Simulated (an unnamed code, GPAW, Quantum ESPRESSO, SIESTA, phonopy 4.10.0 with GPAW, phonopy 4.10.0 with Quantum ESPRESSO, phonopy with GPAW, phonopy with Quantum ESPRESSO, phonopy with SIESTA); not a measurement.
## ZnS (F-43m): zone-centre modes from displaced atoms

Is this structure of ZnS (F-43m) stable at the zone centre, and do the programs agree?

Program: the unnamed code. Level of theory: DFT PBE, scalar-relativistic, plane waves, PAW (first level). Results are calculated unless marked as measured.

**What experiment says.**

“On the Surface Hardening of Zinc Sulfide Windows by Gallium Sulfide” (2024, pmc:11595366) reports for ZnS, sphalerite (zinc blende), by powder X-ray diffraction (untreated commercial multispectral-grade CVD/HIP polycrystalline window): lattice constant a (cubic a, untreated; bracketed figure appears to be the next digit …) 5.411 Å [commercial polycrystalline ceramic window; bracketed digit ambiguous (next digit or …].

“Electronic, vibrational, and thermodynamic properties of ZnS (zincblende and rocksalt structure)” (2009, arxiv:0911.5022) quotes from earlier work for ZnS, zincblende (literature value, sample not described, 19 K): band gap (direct gap E0 at Gamma) 3.85 eV [literature value at 19 K; includes electron-phonon renormalization, which the paper puts …].

Most raw output is cut from this account.

The database entry behind the starting cell differs from later determinations by our own check (about 0.1 % short), so it need not match the best structure at ambient conditions.

## Step 1: Starting point

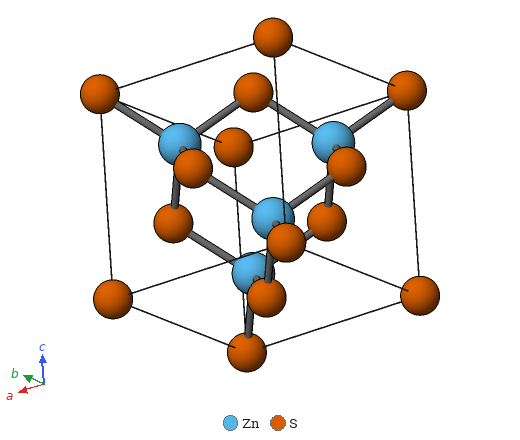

The starting structure, seen from a free direction (zinc blue, sulfur orange). This picture shows the conventional cell, with its axes. Bonds to atoms that aren't drawn are left out. Some periodic images of atoms are drawn too.

## Step 2: A probe with smearing

A cheap run with smearing and empty bands tells whether the crystal has a gap, which sets the smearing width and the k meshes later on.

Contents of input.yaml:

```yaml
crystal:
  lattice:
    - [-2.702, 0.0, 2.702]
    - [0.0, 2.702, 2.702]
    - [-2.702, 2.702, 0.0]
  atoms:
    - { symbol: Zn, position: [0.25, 0.25, 0.25] }
    - { symbol: S, position: [0.0, 0.0, 0.0] }
kpoints:
  mp_grid: { grid: [6, 6, 6] }
hamiltonian:
  xc: pbe
scf:
  occupations: { method: gaussian, width: 0.1 }
output:
  forces: true
  stress: true
  eigenvalues: true
```

On the command line:

```console
$ dft run input.yaml --threads 2 --pin off --max-ram 5120MiB --backend cpu --events-out ev --progress --plain --runs-dir out
```

Run time: 1.5 s. Hardware: 2 threads of AMD EPYC 9R14 (Zen 4), shared host; peak memory 0.35 GiB; 1.7 s of CPU time.

Worked out from the results:

| Property | Result |
| --- | --- |
| pressure | 1.617 GPa |
| gap on the k-mesh | 2.108 eV |
| volume per atom | 19.73 Å³ |

A gap of 2.1 eV opens on this mesh, so the crystal is taken as an insulator; the start stands at 1.6 GPa.

## Step 3: Relaxing the cell and atoms

Harmonic phonons need atoms free of forces, and the cell at zero pressure is wanted, so the reference level first brings cell and atoms to rest.

input.yaml, the sections that differ from step 2:

```yaml
kpoints:
  mp_grid: { grid: [8, 8, 8] }
scf:
  occupations: { method: gaussian, width: 0.02 }
relax:
  adjacent_minimum: "off"
  f_tol: 0.005
  max_steps: 80
  cell: { stress_tol: 0.05 }
# crystal, hamiltonian, output: as in step 2
```

The job ended after 2.3 s (2 threads; peak memory 0.39 GiB; 4.2 s of CPU time).

Relaxation path:

```csv
step,energy less that of the first step (eV),largest force component (eV/Å),pressure (GPa),volume (Å³)
1,0.0000,0.0000,1.60,39.45
2,-0.0033,0.0000,0.68,39.94
3,-0.0039,0.0000,0.02,40.31
4*,-0.0043,0.0000,0.02,40.31
```

Relaxation steps marked * repeat the geometry before them on a plane-wave basis chosen anew for their cell, so energy and pressure can jump there.

Forces are held to the 24 operations that the run works with; a distortion that breaks them can't arise in this run.

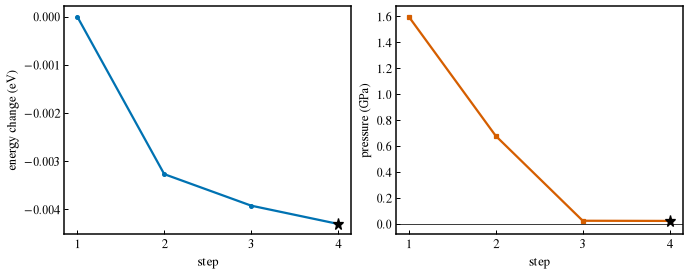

Energy and pressure along the relaxation. Stars mark steps on a basis chosen anew.

```csv
"conventional cell, symmetrised",before,after,change
a (Å),5.404,5.443,+0.7 %
b (Å),5.404,5.443,+0.7 %
c (Å),5.404,5.443,+0.7 %
volume (Å³/atom),19.73,20.16,+2.2 %
```

The relaxed structure:

```xyz
2
Lattice="-2.7215 0.0000 2.7215 0.0000 2.7215 2.7215 -2.7215 2.7215 0.0000" Properties=species:S:1:pos:R:3 pbc="T T T"
Zn   -1.3607    1.3607    1.3607
S     0.0000    0.0000    0.0000
```

Numbers from this step:

```yaml
pressure: 0.02341 GPa
gap_on_the_k_mesh: 2.016 eV
volume_per_atom: 20.16 Å³
```

## Step 4: Tight relaxation

Linear response wants forces and stress near zero, so the relaxation is tightened. Mesh or smearing change with it, which can move the cell a little.

input.yaml, the sections that differ from step 3:

```yaml
crystal:
  lattice:
    - [-2.7214990759, 0.0, 2.7214990759]
    - [0.0, 2.7214990759, 2.7214990759]
    - [-2.7214990759, 2.7214990759, 0.0]
  atoms:
    - { symbol: Zn, position: [0.25, 0.25, 0.25] }
    - { symbol: S, position: [0.0, 0.0, 0.0] }
scf:
  occupations: { method: fixed }
relax:
  adjacent_minimum: "off"
  f_tol: 0.001
  max_steps: 60
  cell: { stress_tol: 0.01 }
# kpoints, hamiltonian, output: as in step 3
```

Elapsed: 2.1 s, on 2 threads; peak memory 0.38 GiB; 3.8 s of CPU time.

Little changed from the start: no atom moved by 0.005 Å and no cell edge by 0.1 %.

Worked out from the results:

```yaml
pressure: 1.46e-4 GPa
gap_on_the_k_mesh: 2.015 eV
```

The pressure is down to 1.5e-4 GPa, small enough for phonons.

## Step 5: Linear response in the unnamed code

Linear response needs no supercell and no finite shift, so it serves as the reference. The response to a field is asked too, for the Born charges and infrared strengths.

input.yaml, the sections that differ from step 4:

```yaml
crystal:
  lattice:
    - [-2.7218044871, 0.0, 2.7218044871]
    - [0.0, 2.7218044871, 2.7218044871]
    - [-2.7218044871, 2.7218044871, 0.0]
  atoms:
    - { symbol: Zn, position: [0.25, 0.25, 0.25] }
    - { symbol: S, position: [0.0, 0.0, 0.0] }
output:
  eigenvalues: true
phonons:
  method: dfpt
  dielectric: true
  rigid_motions: translations
# kpoints, hamiltonian, scf: as in step 4
# relax: removed
```

Run time: 14 s. Hardware: 2 threads; peak memory 0.58 GiB.

Worked out from the results:

```yaml
sum_rule_residual_before_enforcement: 3.77e-4 eV/Å²
miss_of_the_charge_sum_rule: 4.16e-4 e
estimated_error_of_the_dielectric_tensor: 0.01586
estimated_error_of_the_born_charges: 0.01270 e
highest_optical_zone_centre_mode_no_lo_to_term: 260.0 cm⁻¹
lowest_optical_zone_centre_mode: 260.0 cm⁻¹
mean_high_frequency_dielectric_constant: 5.948
largest_born_charge_in_size_third_of_the_trace: 2.024 e
mean_static_dielectric_constant: 9.383
highest_mode_moved_by_the_lo_to_term: 326.6 cm⁻¹
```

No LO-TO term; unit eigenvectors of the mass-weighted matrix. Modes at Γ, with each element's share of the kinetic energy:

```csv
mode,frequency (cm⁻¹),symmetry,Zn %,S %
1,0.0,T2,67,33
2,0.0,T2,67,33
3,0.0,T2,67,33
4,260.0,T2,33,67
5,260.0,T2,33,67
6,260.0,T2,33,67
```

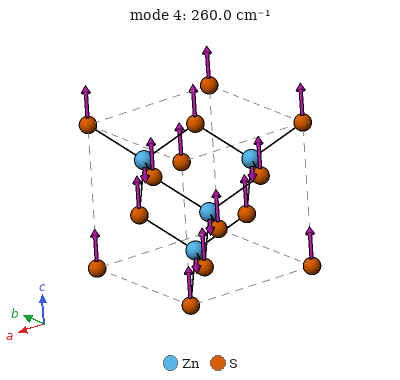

Displacement patterns of mode 4 at Γ; arrows are exaggerated. Bonds to atoms that aren't drawn are left out. Some periodic images of atoms are drawn too.

Transverse modes. Lines of the infrared spectrum (strongest = 100):

| position (cm⁻¹) | label | IR intensity ((D/Å)²/amu), degenerate modes summed, relative |
| --- | --- | --- |
| 260 | T2 | 100 |

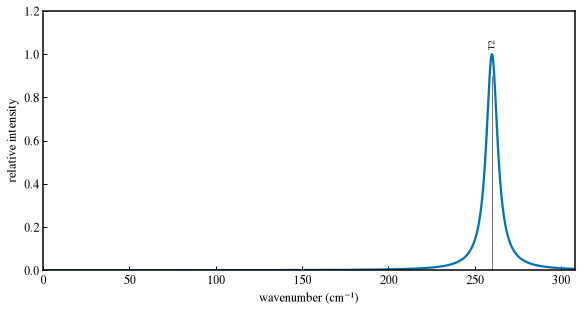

The infrared spectrum, broadened with Lorentzians of width 8 cm⁻¹; bars mark the lines.

The lowest optical mode at Γ lies at 260 cm⁻¹.

## Step 6: Forces on displaced atoms, Quantum ESPRESSO PBE

At the zone centre all cells move alike, so single atoms of the unit cell are moved, by 0.03 Å along the few directions that symmetry leaves unlike. Plane waves with SSSP efficiency potentials: the basis doesn't move with the atoms and converges with the cutoff.

This step: DFT PBE, scalar-relativistic, plane waves, SSSP efficiency pseudopotentials (Quantum ESPRESSO 7.5).

Contents of forces.py:

```python
import os
import numpy as np
from ase.io import read, write
from ase.calculators.espresso import Espresso, EspressoProfile
from glob import glob

def calculator(label):
    return Espresso(profile=EspressoProfile(command='mpirun -n 2 pw.x -nk 2', pseudo_dir=os.path.abspath('pseudo')), directory=label,
                    pseudopotentials={'Zn': 'Zn.upf', 'S': 'S.upf'}, kpts=(8, 8, 8),
                    input_data=dict(ecutwfc=60.0, ecutrho=480.0, occupations='smearing', smearing='gaussian', degauss=0.002, conv_thr=1e-10,
                                    mixing_beta=0.7, electron_maxstep=200, tprnfor=True, tstress=False))

forces = []
for name in sorted(glob('POSCAR-*')):
    atoms = read(name, format='vasp')
    atoms.calc = calculator(name.replace('POSCAR', 'disp'))
    forces.append(atoms.get_forces())
    print(name, 'energy', round(atoms.get_potential_energy(), 6), 'eV  largest force', round(float(abs(forces[-1]).max()), 5), 'eV/A', flush=True)
np.save('forces.npy', np.array(forces))
```

Contents of POSCAR:

```
Zn S 
 1.0000000000000000
    -2.7218044870743676    0.0000000000000000    2.7218044870743676
     0.0000000000000000    2.7218044870743676    2.7218044870743676
    -2.7218044870743676    2.7218044870743676    0.0000000000000000
 Zn  S  
   1   1
Direct
  0.2500000000000000  0.2500000000000000  0.2500000000000000
  0.0000000000000000 -0.0000000000000000  0.0000000000000000
```

Contents of displace.py:

```python
import phonopy
from phonopy.interface.calculator import read_crystal_structure, write_supercells_with_displacements

cell, info = read_crystal_structure('POSCAR', interface_mode='vasp')
ph = phonopy.Phonopy(cell, supercell_matrix=[1, 1, 1], primitive_matrix='P')
ph.generate_displacements(distance=0.03)
write_supercells_with_displacements('vasp', ph.supercell, ph.supercells_with_displacements)
ph.save('phonopy_disp.yaml')
print(len(ph.supercells_with_displacements), 'displaced supercells of', len(ph.supercell), 'atoms')
```

On the command line:

```console
$ python displace.py
$ python forces.py
```

The largest force component is 0.11 eV/Å.

## Step 7: From forces to phonons, Quantum ESPRESSO PBE

Forces over shifts give the constants, symmetry fills in the rest, and the drift of the forces is removed so that the acoustic modes vanish at Γ.

Contents of phonons.py:

```python
import numpy as np
import phonopy

ph = phonopy.load('phonopy_disp.yaml', produce_fc=False, is_nac=False)
f = np.load('forces.npy')
ph.forces = f - f.mean(axis=1, keepdims=True)
ph.produce_force_constants()
ph.symmetrize_force_constants()
ph.run_qpoints([[0, 0, 0]])
print('THz', np.round(ph.qpoints.frequencies[0], 3))
ph.set_irreps([0, 0, 0], degeneracy_tolerance=0.05)
ph.show_irreps()
```

On the command line:

```console
$ python phonons.py
```

Numbers from this step:

```yaml
highest_optical_zone_centre_mode_no_lo_to_term: 260.7 cm⁻¹
lowest_optical_zone_centre_mode: 260.7 cm⁻¹
```

No LO-TO term; unit eigenvectors of the mass-weighted matrix. The modes at Γ (shares of kinetic energy by element, %):

```csv
mode,frequency (cm⁻¹),symmetry,Zn %,S %
1,0.0,T2,67,33
2,0.0,T2,67,33
3,0.0,T2,67,33
4,260.7,T2,33,67
5,260.7,T2,33,67
6,260.7,T2,33,67
```

The highest optical mode goes from 260.0 cm⁻¹ in the first level to 260.7 cm⁻¹ in the same cell.

## Step 8: Side by side: unnamed-code PBE and Quantum ESPRESSO PBE SSSP efficiency 60

Modes are matched by rank at each shared wavevector, so modes of unlike symmetry can be paired where their order differs.

Numbers from this step:

```yaml
root_mean_square_difference: 0.65 cm⁻¹
largest_difference: 0.65 cm⁻¹
```

Mode numbers are those of the first run; the acoustic modes at Γ are left out. Frequencies side by side, by row:

```
q (reciprocal lattice)  mode  unnamed PBE (cm⁻¹)  Quantum ESPRESSO PBE SSSP efficiency 60 (cm⁻¹)
                 0 0 0     4                260                                           260.7
                 0 0 0     5                260                                           260.7
                 0 0 0     6                260                                           260.7
```

The largest difference on the solved modes is 0.65 cm⁻¹, 0.25 % of the first level's highest frequency.

## Step 9: Forces on displaced atoms, GPAW PBE

Plane waves don't move with the atoms and converge with the cutoff; the PAW setups add fixed atomic parts.

This step: DFT PBE, scalar-relativistic, plane waves, GPAW PAW setups (GPAW 26.7.0).

Contents of forces.py:

```python
import os
import numpy as np
from ase.io import read, write
from gpaw import GPAW, PW, FermiDirac
from glob import glob
from ase.parallel import parprint, world

def calculator(label):
    return GPAW(mode=PW(600), xc='PBE', kpts={'size': (8, 8, 8), 'gamma': True}, occupations=FermiDirac(0.01),
                convergence={'forces': 1e-4, 'density': 1e-7}, maxiter=200, txt=label + '.txt')

forces = []
for name in sorted(glob('POSCAR-*')):
    atoms = read(name, format='vasp')
    atoms.calc = calculator(name.replace('POSCAR', 'disp'))
    forces.append(atoms.get_forces())
    parprint(name, 'energy', round(atoms.get_potential_energy(), 6), 'eV  largest force', round(float(abs(forces[-1]).max()), 5), 'eV/A', flush=True)
if world.rank == 0:
    np.save('forces.npy', np.array(forces))
```

POSCAR is that of step 6.

displace.py is that of step 6.

On the command line:

```console
$ python displace.py
$ mpirun -n 2 gpaw python forces.py
```

Worked out from the results:

* net force left over, by displaced cell: 0, 0 eV/Å

The largest force component is 0.12 eV/Å.

## Step 10: From forces to phonons, GPAW PBE

phonons.py is that of step 7.

On the command line:

```console
$ python phonons.py
```

Numbers from this step:

```
highest optical zone-centre mode (no LO-TO term) : 263.6 cm⁻¹
lowest optical zone-centre mode                  : 263.6 cm⁻¹
```

No LO-TO term; unit eigenvectors of the mass-weighted matrix. Modes at Γ, with each element's share of the kinetic energy:

```
mode  frequency (cm⁻¹)  symmetry  Zn %  S %
   1               0.0        T2    67   33
   2               0.0        T2    67   33
   3               0.0        T2    67   33
   4             263.6        T2    33   67
   5             263.6        T2    33   67
   6             263.6        T2    33   67
```

The highest optical mode goes from 260 cm⁻¹ in the first level to 264 cm⁻¹ in the same cell.

## Step 11: The two compared: unnamed-code PBE and GPAW PBE 600

Numbers from this step:

* root-mean-square difference: 3.6 cm⁻¹
* largest difference: 3.6 cm⁻¹

Optical modes, paired by symmetry label. Frequencies side by side, by row:

```csv
q (reciprocal lattice),mode,unnamed-code PBE (cm⁻¹),GPAW PBE 600 (cm⁻¹)
0 0 0,4,260,263.6
0 0 0,5,260,263.6
0 0 0,6,260,263.6
```

The largest difference on the solved modes is 3.6 cm⁻¹, 1.4 % of the first level's highest frequency, on a mode that goes from 260 to 264 cm⁻¹.

(Continued in part 2 of 2.)

[Host names and launcher messages were left out of these logs when they were recorded.]

[Logs are printed without paths, hosts, clocks, repeated set-up lines and the standing remarks that a program may print on its own settings, such as how far it seeks lower states.]

[Hosts, paths, dates, database ids (printed as entryN), source tags and the programs' standing remarks are cut or masked in the printed files.]
